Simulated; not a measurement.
# Al: single-point calculation

The run: single-point calculation of Al (4 atoms in the cell). Method and program: DFT, r2SCAN, paw_fr, spin-orbit coupling.

The structure derives from an entry of the Crystallography Open Database. Figures and captions count atoms from 1; the log counts them from 0 in places.

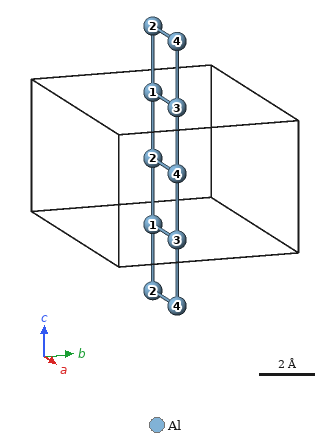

Fig. 1: The input geometry (ball-and-stick view of the cell of the calculation, with the vacuum cut short, seen slightly off an axis; bonded neighbours outside the cell are drawn too; atoms are numbered from 1 in the order of the input). Near neighbours in the crystal (not all of them lie inside the picture): Al has 3 Al at 2.49 to 2.67 Å.

**Input file**
```yaml
crystal:
  lattice:
    - [11.7, 0.0, 0.0]
    - [0.0, 9.3, 0.0]
    - [0.0, 0.0, 4.9890825693]
  atoms:
    - { symbol: Al, position: [0.3857121795, 0.5, 0.0], spin: 0.5, spin_axis: [0, 0, 1] }
    - { symbol: Al, position: [0.3857121795, 0.5, 0.5], spin: 0.5, spin_axis: [0, 0, 1] }
    - { symbol: Al, position: [0.6142878205, 0.5, 0.0], spin: 0.5, spin_axis: [0, 0, 1] }
    - { symbol: Al, position: [0.6142878205, 0.5, 0.5], spin: 0.5, spin_axis: [0, 0, 1] }
basis:
  ecutwfc: 500
kpoints:
  mp_grid: { grid: [1, 1, 13] }
hamiltonian:
  xc: r2scan
  pseudopotentials: { kind: paw_fr }
scf:
  occupations: { method: gaussian, width: 0.05 }
  lower_state_search: light
output:
  forces: true
  eigenvalues: true
  stress: true
magnetization:
  noncollinear: true
  spin_orbit: true
```

Machine: 2 threads of Arm Neoverse V1, 24 GiB of memory available, shared host.

Run as:
```bash
dft run input.yaml --threads 2 --pin off --max-ram 5120MiB --backend cpu --events-out ev --progress --plain --runs-dir out
```

**Output**
```
Engine: dft, aarch64-unknown-linux-gnu
Pseudopotentials: kind: paw_fr
Pseudopotential: Al, paw_fr, valence charge 3, recommended cutoff 500 eV (meta_gga), Al.paw#standard-fr
Functional definition: r2SCAN
  parameter k0 = 0.174
  parameter k1 = 0.065
  parameter a1 = 4.9479
  exchange = r2scan_x(k0 = k0, k1 = k1, a1 = a1)
  correlation = r2scan_c
Crystal: 4 atoms, lattice volume = 542.862 Å³
Basis set: ecut = 500 eV, 13761 PW (Γ), exchange–correlation on 360×288×160 points (64 copies of the dense FFT grid, shifted against one another)
Bands: 20, of which v1, the nominal top of the filled ones, is band 12 counted from 1 (11 counted from 0)
Symmetry: 8 space group operations + 8 with time reversal
Magnetic group: BNS 47.252 (UNI 350), of the structure as read, at distance tolerance 8.2e-5 Å
k-points: 7 of 13
Projection manifold: j_resolved (fully-relativistic pseudo-atomic orbitals)
Non-local potential: Al, projectors of the file, l = 0: 2, l = 1: 4, l = 2: 2
PAW form: soft (Blöchl's): semilocal exchange-correlation on the pseudo side does not see the compensation charge
PAW frozen core: Al, regenerated for the run's functional (the file was generated under x = pbe(κ = 0.804, μ = 0.2195149727645171), c = pbe(β = 0.06672455060314922))
PAW one-centre angular grid: Al, 302 points (default); XC on 224 Gauss nodes
Initial density: superposition of atomic densities (neutral atoms: chi_scale 0, normalization atom)
Starting moments: Σ|m| = 2 μB on 4 of 4 sites
Initial wavefunctions: pseudopotential atomic-orbital guess
Functional: x = r2scan, c = r2scan; τ floored in thin density (d = 2e-4 eV/Å³)
SCF iter   1: F=—  HF=-2155.880607 eV  |F-HF|=—  |Δ(HF+E_count)|=         —  Δρ=1.40e-2  dr2=2.47e0  dr2_τ=3.52e-3  dr2_m=4.76e-2  ethr=3.10e-3  |M|=6.18e-1 ∫|m|=6.19e-1 μB  |m|>n=3.1e-2 m-floor=0.0e0 τ_xc=5.3e-19  β_m=1.00  ⟨swp⟩=8.3  Hψ=1090  notcnv=0
preconditioner: auto → none  [metal: Δε(μ)=0.002 eV  Ē_g=4.965 eV  σ=0.050 eV  W_gap=0.02  n_scr=26 (ndim 8)  ℏωp=5.4 eV  f_vac=0.528  D(μ)=3.48/eV (n_scr^D=10)  sad-step TF]
SCF iter   2: F=—  HF=-2155.799595 eV  |F-HF|=—  |Δ(HF+E_count)|=   8.10e-2  Δρ=1.06e-2  dr2=1.46e0  dr2_τ=3.98e-4  dr2_m=8.49e-4  ethr=3.10e-3  |M|=3.89e-1 ∫|m|=3.90e-1 μB  |m|>n=0.0e0 m-floor=0.0e0 τ_xc=9.4e-5  β_m=1.00  ⟨swp⟩=2.6  Hψ=292  notcnv=0  defer=19  κ⁻¹=1.0e0(r=1)
preconditioner: auto → Resta (q_TF=auto, 1.445 Å⁻¹)  ε∞=2.2  [insulator: Δε(μ)=0.051 eV  Ē_g=4.833 eV  σ=0.050 eV  W_gap=0.53  n_scr=26 (ndim 8)  ℏωp=5.3 eV  f_vac=0.514  D(μ)=2.73/eV (n_scr^D=8)  ε∞_Penn≈2.2  vacuum switching on, ρ_ref=1.7e-3 e/Å³]
spin=Noncollinear: Resta preconditioning applied to the charge; magnetization (m_x, m_y, m_z) channels mix plain (no charge-response kernel on spin).
SCF iter   3: F=—  HF=-2155.461745 eV  |F-HF|=—  |Δ(HF+E_count)|=   3.38e-1  Δρ=2.52e-3  dr2=8.59e-2  dr2_τ=1.81e-4  dr2_m=1.78e-3  ethr=3.10e-3  |M|=1.51e-1 ∫|m|=1.76e-1 μB  |m|>n=0.0e0 m-floor=0.0e0 τ_xc=3.5e-5  β_m=1.00  ⟨swp⟩=3.0  Hψ=276  notcnv=0  defer=19  κ⁻¹=1.1e-3(r=2)
SCF iter   4: F=—  HF=-2155.525993 eV  |F-HF|=—  |Δ(HF+E_count)|=   6.42e-2  Δρ=1.25e-3  dr2=3.66e-2  dr2_τ=4.21e-6  dr2_m=5.87e-5  ethr=7.15e-4  |M|=1.40e-1 ∫|m|=1.68e-1 μB  |m|>n=0.0e0 m-floor=0.0e0 τ_xc=2.3e-5  β_m=1.00  ⟨swp⟩=3.1  Hψ=317  notcnv=0  defer=19  κ⁻¹=7.5e-4(r=3)
SCF iter   5: F=—  HF=-2155.543296 eV  |F-HF|=—  |Δ(HF+E_count)|=   1.73e-2  Δρ=4.21e-4  dr2=2.42e-3  dr2_τ=1.78e-6  dr2_m=8.32e-6  ethr=3.05e-4  |M|=1.39e-1 ∫|m|=1.68e-1 μB  |m|>n=2.3e-1 m-floor=0.0e0 τ_xc=9.7e-6  β_m=1.20  ⟨swp⟩=2.4  Hψ=235  notcnv=0  defer=19
Mixer restart at iter 5: flushing history
spin-set hold released at iteration 5 (site moments contracting): the magnetisation degrees of freedom join the quasi-Newton model from the next iteration; the mixer history was flushed
SCF iter   6: F=—  HF=-2155.547668 eV  |F-HF|=—  |Δ(HF+E_count)|=   4.37e-3  Δρ=2.97e-4  dr2=1.02e-3  dr2_τ=7.77e-7  dr2_m=1.20e-6  ethr=2.02e-5  |M|=1.40e-1 ∫|m|=1.68e-1 μB  |m|>n=2.0e-1 m-floor=0.0e0 τ_xc=8.9e-6  β_m=1.20  ⟨swp⟩=2.6  Hψ=202  notcnv=0  defer=19  κ⁻¹=1.0e0(r=1)
SCF iter   7: F=—  HF=-2155.552741 eV  |F-HF|=—  |Δ(HF+E_count)|=   5.07e-3  Δρ=1.20e-4  dr2=1.64e-4  dr2_τ=1.56e-7  dr2_m=3.14e-7  ethr=8.54e-6  |M|=1.39e-1 ∫|m|=1.67e-1 μB  |m|>n=6.1e-2 m-floor=0.0e0 τ_xc=8.6e-6  β_m=1.20  ⟨swp⟩=2.0  Hψ=206  notcnv=0  defer=19  κ⁻¹=9.2e-3(r=2)
SCF iter   8: F=—  HF=-2155.553966 eV  |F-HF|=—  |Δ(HF+E_count)|=   1.23e-3  Δρ=3.44e-5  dr2=2.10e-5  dr2_τ=2.82e-8  dr2_m=6.16e-7  ethr=1.36e-6  |M|=1.37e-1 ∫|m|=1.65e-1 μB  |m|>n=1.5e-5 m-floor=0.0e0 τ_xc=8.0e-6  β_m=1.20  ⟨swp⟩=2.0  Hψ=206  notcnv=0  defer=19  κ⁻¹=1.4e-3(r=3)
SCF iter   9: F=—  HF=-2155.554103 eV  |F-HF|=—  |Δ(HF+E_count)|=   1.37e-4  Δρ=1.92e-5  dr2=5.08e-6  dr2_τ=2.72e-9  dr2_m=2.01e-8  ethr=1.75e-7  |M|=1.37e-1 ∫|m|=1.65e-1 μB  |m|>n=0.0e0 m-floor=0.0e0 τ_xc=7.9e-6  β_m=1.20  ⟨swp⟩=3.0  Hψ=281  notcnv=0  defer=19  κ⁻¹=8.0e-4(r=4)
SCF iter  10: F=—  HF=-2155.554111 eV  |F-HF|=—  |Δ(HF+E_count)|=   8.01e-6  Δρ=1.05e-5  dr2=1.50e-6  dr2_τ=1.16e-9  dr2_m=3.18e-8  ethr=4.23e-8  |M|=1.37e-1 ∫|m|=1.65e-1 μB  |m|>n=0.0e0 m-floor=0.0e0 τ_xc=7.8e-6  β_m=1.20  ⟨swp⟩=2.0  Hψ=200  notcnv=0  defer=19  κ⁻¹=6.3e-4(r=5)
SCF iter  11: F=—  HF=-2155.554116 eV  |F-HF|=—  |Δ(HF+E_count)|=   4.23e-6  Δρ=1.88e-6  dr2=3.55e-8  dr2_τ=6.07e-11  dr2_m=3.42e-9  ethr=8.33e-10  |M|=1.37e-1 ∫|m|=1.65e-1 μB  |m|>n=0.0e0 m-floor=0.0e0 τ_xc=7.6e-6  β_m=1.20  ⟨swp⟩=13.1  Hψ=1104  notcnv=0  κ⁻¹=1.1e-5(r=6)
SCF iter  12: F=—  HF=-2155.554116 eV  |F-HF|=—  |Δ(HF+E_count)|=   9.58e-8  Δρ=1.22e-6  dr2=8.78e-9  dr2_τ=1.84e-11  dr2_m=1.89e-10  ethr=2.96e-10  |M|=1.37e-1 ∫|m|=1.65e-1 μB  |m|>n=0.0e0 m-floor=0.0e0 τ_xc=7.6e-6  β_m=1.20  ⟨swp⟩=5.1  Hψ=499  notcnv=0  κ⁻¹=2.5e-6(r=7)
SCF iter  13: F=—  HF=-2155.554116 eV  |F-HF|=—  |Δ(HF+E_count)|=   1.15e-7  Δρ=5.53e-7  dr2=2.01e-9  dr2_τ=4.03e-12  dr2_m=3.02e-10  ethr=7.32e-11  |M|=1.38e-1 ∫|m|=1.65e-1 μB  |m|>n=0.0e0 m-floor=0.0e0 τ_xc=7.6e-6  β_m=1.20  ⟨swp⟩=5.7  Hψ=544  notcnv=0  κ⁻¹=4.4e-7(r=8)
SCF iter  14: F=-2155.554116 eV  HF=-2155.554116 eV  |F-HF|=5.35e-10  |Δ(HF+E_count)|=   9.68e-9  Δρ=1.78e-7  dr2=2.13e-10  dr2_τ=4.71e-13  dr2_m=1.05e-11  ethr=1.68e-11  |M|=1.38e-1 ∫|m|=1.65e-1 μB  |m|>n=0.0e0 m-floor=0.0e0 τ_xc=7.7e-6  ⟨swp⟩=4.3  Hψ=426  notcnv=0
SCF 1 converged in 14 iterations: F = -2155.554116 eV  dr2 = 2.13e-10
  greatest PAW one-centre occupation: 0.499 electrons in one spin orbital (limit 2), on the Al atom at site 1 (counted from 0), in its partial waves of l = 0
```

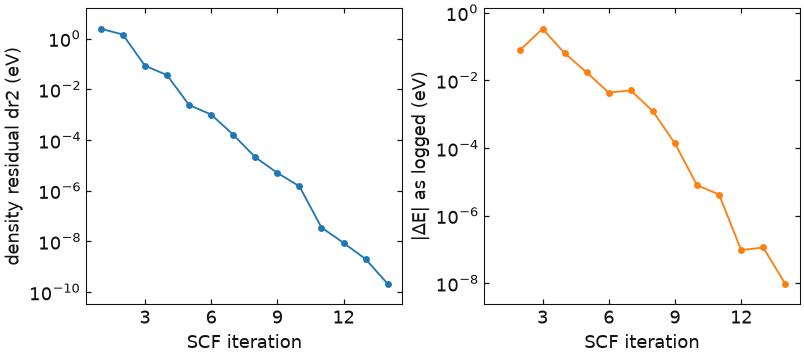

Fig. 2: Convergence of the self-consistent field: density residual dr2 and size of the energy change against the SCF iteration. The residual falls at every step.

```
SCF converged after 14 iterations
Stability not checked: this state was not tested for a lower state beside it, because the mixer in use, unlike msr1, does not test its closes by its own steps (another_mixer; see scf.mixing.algorithm and scf.lower_state_search)
Magnetization: |M| = 0.1375 μB,  M = (-0.0000, +0.0000, +0.1375) μB
Absolute magnetization: 0.1665 μB (∫|m|, with the PAW one-centre terms)
  site 0: m = (+0.0000, +0.0000, +0.0084) μB, |m| = 0.0084 μB  (R = 1.03 Å)
  site 1: m = (-0.0000, +0.0000, +0.0084) μB, |m| = 0.0084 μB  (R = 1.03 Å)
  site 2: m = (+0.0000, +0.0000, +0.0084) μB, |m| = 0.0084 μB  (R = 1.03 Å)
  site 3: m = (+0.0000, +0.0000, +0.0084) μB, |m| = 0.0084 μB  (R = 1.03 Å)
Free energy (F): -2155.554116 eV
Harris-Foulkes:  -2155.554116 eV  (|F-HF|=5.35e-10)
Internal energy: -2155.552939 eV  (E = F + TS)
E sigma→0 (E₀):  -2155.553527 eV
Entropy (-TS):   -0.001177 eV (-0.294 meV/atom)
Fermi energy:    -2.751437 eV
--- Per-component energies (eV) ---
  E_band       = -72.294178
  E_kinetic    = 78.606319
  E_local      = -490.392328  (includes V_loc(G=0)·N_el)
  E_nonlocal   = 42.651739
  E_hartree    = 208.323845
  E_xc         = -136.840643
  E_vxc        = -110.777836  (∫ρ·V_xc dr)
  E_paw        = -1892.189286  (= ΣΔE_a)
  E_vpaw       = -14.049952  (= ΣTr[D̂ρ^β])
  E_aug_tail   = -0.000003  (compensation charges beyond the density's cutoff)
  E_vtau       = 5.020274  (kinetic-family band-sum trace: ∫τ·v_τ [+ j·A + Jᵃ·Aᵃ] dr)
  E_ewald      = 34.527482
  E_core_change = -0.240064  (= ΣΔE_core)
  E_smearing   = -0.001177  (= −TS)
  E_closure    = -0.000000  (closes the sum)
  Σ components = -2155.554116   (vs F -2155.554116, Δ=0.00e0)
--- Forces (eV/Å), atoms counted from 1 ---
  atom   1  Al    -0.00067122    -0.00000000     0.00000000
  atom   2  Al    -0.00067122    -0.00000000     0.00000000
  atom   3  Al     0.00067122    -0.00000000     0.00000000
  atom   4  Al     0.00067122    -0.00000000     0.00000000
  max |Σ_I F_I| component: 2.20e-25 eV/Å
--- Stress (GPa, compression-positive) ---
       -0.023050      -0.000000       0.000000
        0.000000       0.027752       0.000000
        0.000000       0.000000       0.005386
  P = ⅓ Tr σ = 0.0034 GPa (0.034 kbar)
--- Band table (eV; the first three rows and the last of 7) ---
  k-point 0: bands = ["-10.5069", "-10.4661", "-7.9895", "-7.9541", "-4.9195", "-4.8997", "-4.0722", "-3.9560", "-3.9082", "-3.9057", "-3.9047", "-3.8446", "-3.0101", "-2.9974", "-1.8552", "-1.8498", "-0.7293", "-0.6593", "0.2714", "0.3267"]
  k-point 1: bands = ["-10.4698", "-10.4290", "-7.9528", "-7.9174", "-5.4144", "-5.3835", "-4.0368", "-3.9206", "-3.8693", "-3.8683", "-3.3636", "-3.3113", "-3.2834", "-3.2653", "-1.8192", "-1.8137", "-0.4128", "-0.3485", "0.3062", "0.3615"]
  k-point 2: bands = ["-10.3586", "-10.3178", "-7.8430", "-7.8076", "-6.1613", "-6.1254", "-3.9306", "-3.8603", "-3.8349", "-3.8146", "-3.7600", "-3.7592", "-2.4792", "-2.4306", "-1.7110", "-1.7054", "0.2823", "0.3382", "0.3523", "0.4101"]
  k-point 6: bands = ["-9.1814", "-9.1411", "-8.7081", "-8.6680", "-6.6867", "-6.6522", "-6.2262", "-6.1922", "-2.8086", "-2.6943", "-2.5967", "-2.5959", "-2.3634", "-2.2502", "-2.1256", "-2.1241", "-0.5583", "-0.5516", "-0.0908", "-0.0837"]
```

**Summary**

- outcome: converged
- electrons treated: 12
- free energy: −2155.5541 eV
- Fermi energy: −2.751 eV
- gap on the k-point mesh: none (metallic)
- net moment of the cell: 0.14 μB
- integrated absolute moment: 0.17 μB
- largest force (length of the vector): 0.001 eV/Å
- wall time: 97 s (CPU time 3.1 min)
- peak memory: 2.4 GiB

**Remarks**

Settings chosen away from the usual ones: hamiltonian.pseudopotentials set to {"kind": "paw_fr"}; magnetization set to {"noncollinear": true, "spin_orbit": true} (from {"spin_polarized": true}); scf.lower_state_search set to light.
